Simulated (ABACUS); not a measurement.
# Run report: BaF2, band-structure run (part 1 of 2)

System: BaF2 (6 atoms in the cell).
Method: Kohn-Sham DFT of a periodic cell, r2SCAN, SG15 ONCV 1.2 PBE, no spin polarisation (ABACUS 3.10.1).

The structure derives from a Materials Project entry. It belongs to a series of runs on one base structure; here: bands on the converged density.

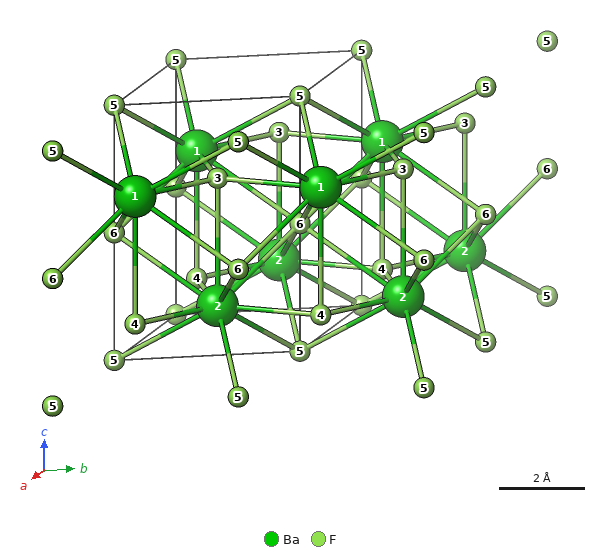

The structure as given in the input (ball-and-stick view of the cell of the calculation, repeated 2 × 2 × 1, seen slightly off an axis; atoms are numbered from 1 in the order of the input). An atom can appear more than once, as a periodic image.

### Input file
```
INPUT_PARAMETERS
suffix              BaF2
calculation         nscf
basis_type          pw
pseudo_dir          ./
symmetry            -1
dft_functional      MGGA_X_R2SCAN+MGGA_C_R2SCAN
ecutwfc             97.0
pseudo_rcut         7
nspin               1
nbands              35
ks_solver           dav
smearing_method     fd
smearing_sigma      0.00367493
scf_thr             1e-08
scf_nmax            100
mixing_type         broyden
mixing_beta         0.7
mixing_tau          1
init_chg            file
pw_diag_thr         1e-07
out_band            1
kpar                4
```

### File STRU
```
ATOMIC_SPECIES
Ba 137.3270 Ba_ONCV_PBE-1.2.upf
F 18.9984 F_ONCV_PBE-1.2.upf

LATTICE_CONSTANT
1.8897261246

LATTICE_VECTORS
4.4553904660 0.0000000000 0.0000000000
-2.2276952330 3.8584813274 0.0000000000
0.0000000000 0.0000000000 6.2166700000

ATOMIC_POSITIONS
Direct

Ba
0.0
2
0.6666666667 0.3333333333 0.7500000000 1 1 1
0.3333333333 0.6666666667 0.2500000000 1 1 1

F
0.0
4
0.3333333333 0.6666666667 0.7500000000 1 1 1
0.6666666667 0.3333333333 0.2500000000 1 1 1
0.0000000000 0.0000000000 0.0000000000 1 1 1
0.0000000000 0.0000000000 0.5000000000 1 1 1
```

### File KPT
```
K_POINTS
12
Line
0.00000000 0.00000000 0.00000000 6 // G
0.50000000 0.00000000 0.00000000 6 // M
0.33333333 0.33333333 0.00000000 6 // K
0.00000000 0.00000000 0.00000000 6 // G
0.00000000 0.00000000 0.50000000 6 // A
0.50000000 0.00000000 0.50000000 6 // L
0.33333333 0.33333333 0.50000000 6 // H
0.00000000 0.00000000 0.50000000 1 // A
0.50000000 0.00000000 0.50000000 6 // L
0.50000000 0.00000000 0.00000000 1 // M
0.33333333 0.33333333 0.00000000 6 // K
0.33333333 0.33333333 0.50000000 1 // H
```

Command:
```bash
OMP_NUM_THREADS=1 mpirun -np 4 abacus > log
```

### What the program printed
```
ABACUS v3.10.1

               Atomic-orbital Based Ab-initio Computation at UStc

 ------------------------------------------------------------------------------------

 READING GENERAL INFORMATION
                           global_out_dir = OUT.BaF2/
                           global_in_card = INPUT
                               pseudo_dir = ./
                              orbital_dir =
                                    DSIZE = 4
                                    GSIZE = 1

 READING UNITCELL INFORMATION
                                    ntype = 2
                  lattice constant (Bohr) = 1.88973
              lattice constant (Angstrom) = 1

 READING ATOM TYPE 1
                               atom label = Ba
                      L=0, number of zeta = 1
                      L=1, number of zeta = 1
                      L=2, number of zeta = 1
             number of atom for this type = 2

 READING ATOM TYPE 2
                               atom label = F
                      L=0, number of zeta = 1
                      L=1, number of zeta = 1
                      L=2, number of zeta = 1
             number of atom for this type = 4

                        TOTAL ATOM NUMBER = 6
DIRECT COORDINATES
    atom                   x                   y                   z     mag                  vx                  vy                  vz
taud_Ba1            0.6666666667        0.3333333333        0.7500000000  0.0000        0.0000000000        0.0000000000        0.0000000000
taud_Ba2            0.3333333333        0.6666666667        0.2500000000  0.0000        0.0000000000        0.0000000000        0.0000000000
taud_F1            0.3333333333        0.6666666667        0.7500000000  0.0000        0.0000000000        0.0000000000        0.0000000000
taud_F2            0.6666666667        0.3333333333        0.2500000000  0.0000        0.0000000000        0.0000000000        0.0000000000
taud_F3            0.0000000000        0.0000000000        0.0000000000  0.0000        0.0000000000        0.0000000000        0.0000000000
taud_F4            0.0000000000        0.0000000000        0.5000000000  0.0000        0.0000000000        0.0000000000        0.0000000000

                          Volume (Bohr^3) = 721.201
                             Volume (A^3) = 106.871

 Lattice vectors: (Cartesian coordinate: in unit of a_0)
             +4.45539                  +0                  +0
              -2.2277            +3.85848                  +0
                   +0                  +0            +6.21667
 Reciprocal vectors: (Cartesian coordinate: in unit of 2 pi/a_0)
            +0.224447           +0.129585                  -0
                   -0           +0.259169                  -0
                   +0                  -0           +0.160858
 The esolver type has been set to : ksdft_pw

                PAO radial cut off (Bohr) = 7

 Read in pseudopotential file is Ba_ONCV_PBE-1.2.upf
                     pseudopotential type = NC
          exchange-correlation functional = PBE
                 nonlocal core correction = 0
                        valence electrons = 10
                                     lmax = 3
                           number of zeta = 0
                     number of projectors = 8
                           L of projector = 0
                           L of projector = 0
                           L of projector = 1
                           L of projector = 1
                           L of projector = 2
                           L of projector = 2
                           L of projector = 3
                           L of projector = 3
 XC functional updated to : MGGA_X_R2SCAN+MGGA_C_R2SCAN
          exchange-correlation functional = MGGA_X_R2SCAN+MGGA_C_R2SCAN
                PAO radial cut off (Bohr) = 7

 Read in pseudopotential file is F_ONCV_PBE-1.2.upf
                     pseudopotential type = NC
          exchange-correlation functional = PBE
                 nonlocal core correction = 0
                        valence electrons = 7
                                     lmax = 1
                           number of zeta = 0
                     number of projectors = 4
                           L of projector = 0
                           L of projector = 0
                           L of projector = 1
                           L of projector = 1
 XC functional updated to : MGGA_X_R2SCAN+MGGA_C_R2SCAN
          exchange-correlation functional = MGGA_X_R2SCAN+MGGA_C_R2SCAN
     initial pseudo atomic orbital number = 0

 SETUP THE ELECTRONS NUMBER
            electron number of element Ba = 10
      total electron number of element Ba = 20
             electron number of element F = 7
       total electron number of element F = 28
            AUTOSET number of electrons:  = 48
                           occupied bands = 24
                                   NBANDS = 35
                                   NLOCAL = 54

%%%%%%%%%%%%%%%%%%%%%%%%%%%%%%%%%%%%%%%%%%%%%%%%%%%%%%%%%%%%%%%%%%%%%%%%%%%%%%%%%%%%%%%%%%%%%%%%%%%%%%%%%%
 Warning: the number of valence electrons in pseudopotential > 2 for Ba: [Xe] 6s2
 Pseudopotentials with additional electrons can yield (more) accurate outcomes, but may be less efficient.
 If you're confident that your chosen pseudopotential is appropriate, you can safely ignore this warning.
%%%%%%%%%%%%%%%%%%%%%%%%%%%%%%%%%%%%%%%%%%%%%%%%%%%%%%%%%%%%%%%%%%%%%%%%%%%%%%%%%%%%%%%%%%%%%%%%%%%%%%%%%%

 SETUP THE PLANE WAVE BASIS
 energy cutoff for charge/potential (unit:Ry) = 388
            fft grid for charge/potential = [ 54, 54, 75 ]
                        fft grid division = [ 1, 1, 1 ]
        big fft grid for charge/potential = [ 54, 54, 75 ]
                                     nbxx = 218700
                                     nrxx = 218700

 SETUP PLANE WAVES FOR CHARGE/POTENTIAL
                    number of plane waves = 93151
                         number of sticks = 1891

 PARALLEL PW FOR CHARGE/POTENTIAL
     PROC   COLUMNS(POT)             PW
        1           1891          93151
 --------------- sum -------------------
        1           1891          93151
                            number of |g| = 4011
                                  max |g| = 35.0965
                                  min |g| = 0

----------- Double Check Mixing Parameters Begin ------------
mixing_type: broyden
mixing_beta: 0.7
mixing_gg0: 1
mixing_gg0_min: 0.1
mixing_ndim: 8
----------- Double Check Mixing Parameters End ------------

 SETUP K-POINTS
                                    nspin = 1
                                   nkstot = 57
K-POINTS DIRECT COORDINATES
 KPOINTS    DIRECT_X    DIRECT_Y    DIRECT_Z  WEIGHT
       1  0.00000000  0.00000000  0.00000000  1.0000
       2  0.08333333  0.00000000  0.00000000  1.0000
       3  0.16666667  0.00000000  0.00000000  1.0000
       4  0.25000000  0.00000000  0.00000000  1.0000
       5  0.33333333  0.00000000  0.00000000  1.0000
       6  0.41666667  0.00000000  0.00000000  1.0000
       7  0.50000000  0.00000000  0.00000000  1.0000
       8  0.47222222  0.05555555  0.00000000  1.0000
       9  0.44444444  0.11111111  0.00000000  1.0000
      10  0.41666666  0.16666666  0.00000000  1.0000
      11  0.38888889  0.22222222  0.00000000  1.0000
      12  0.36111111  0.27777778  0.00000000  1.0000
      13  0.33333333  0.33333333  0.00000000  1.0000
      14  0.27777778  0.27777778  0.00000000  1.0000
      15  0.22222222  0.22222222  0.00000000  1.0000
      16  0.16666666  0.16666666  0.00000000  1.0000
      17  0.11111111  0.11111111  0.00000000  1.0000
      18  0.05555555  0.05555555  0.00000000  1.0000
      19  0.00000000  0.00000000  0.00000000  1.0000
      20  0.00000000  0.00000000  0.08333333  1.0000
      21  0.00000000  0.00000000  0.16666667  1.0000
      22  0.00000000  0.00000000  0.25000000  1.0000
      23  0.00000000  0.00000000  0.33333333  1.0000
      24  0.00000000  0.00000000  0.41666667  1.0000
      25  0.00000000  0.00000000  0.50000000  1.0000
      26  0.08333333  0.00000000  0.50000000  1.0000
      27  0.16666667  0.00000000  0.50000000  1.0000
      28  0.25000000  0.00000000  0.50000000  1.0000
      29  0.33333333  0.00000000  0.50000000  1.0000
      30  0.41666667  0.00000000  0.50000000  1.0000
[... 27 further k points ...]

           k-point number in this process = 15
       minimum distributed K point number = 14

[... K-POINTS CARTESIAN COORDINATES: 15 rows ...]

[... K-POINTS DIRECT COORDINATES: 15 rows ...]

 SETUP PLANE WAVES FOR WAVE FUNCTIONS
     energy cutoff for wavefunc (unit:Ry) = 97
              fft grid for wave functions = [ 54, 54, 75 ]
                    number of plane waves = 13515
                         number of sticks = 517

 PARALLEL PW FOR WAVE FUNCTIONS
     PROC   COLUMNS(POT)             PW
        1            517          13515
 --------------- sum -------------------
        1            517          13515

 SETUP NONLOCAL PSEUDOPOTENTIALS IN PLANE WAVE BASIS
 Ba non-local projectors:
 projector 1 L=0
 projector 2 L=0
 projector 3 L=1
 projector 4 L=1
 projector 5 L=2
 projector 6 L=2
 projector 7 L=3
 projector 8 L=3
 F non-local projectors:
 projector 1 L=0
 projector 2 L=0
 projector 3 L=1
 projector 4 L=1
      TOTAL NUMBER OF NONLOCAL PROJECTORS = 96

 Init Non-Local PseudoPotential table :
 Init Non-Local-Pseudopotential done.

                                     npwx = 11683

 -------------------------------------------
 NONSELF-CONSISTENT
 -------------------------------------------
                                 init_chg = file
 try to read charge from file
 Read in the charge density: OUT.BaF2//BaF2-CHARGE-DENSITY.restart
 try to read kinetic energy density from file
 Read in the kinetic energy density: OUT.BaF2//BaF2-TAU-DENSITY.restart
```

The ABACUS calculation behind this: 6 atoms in its input, one SCF iteration.
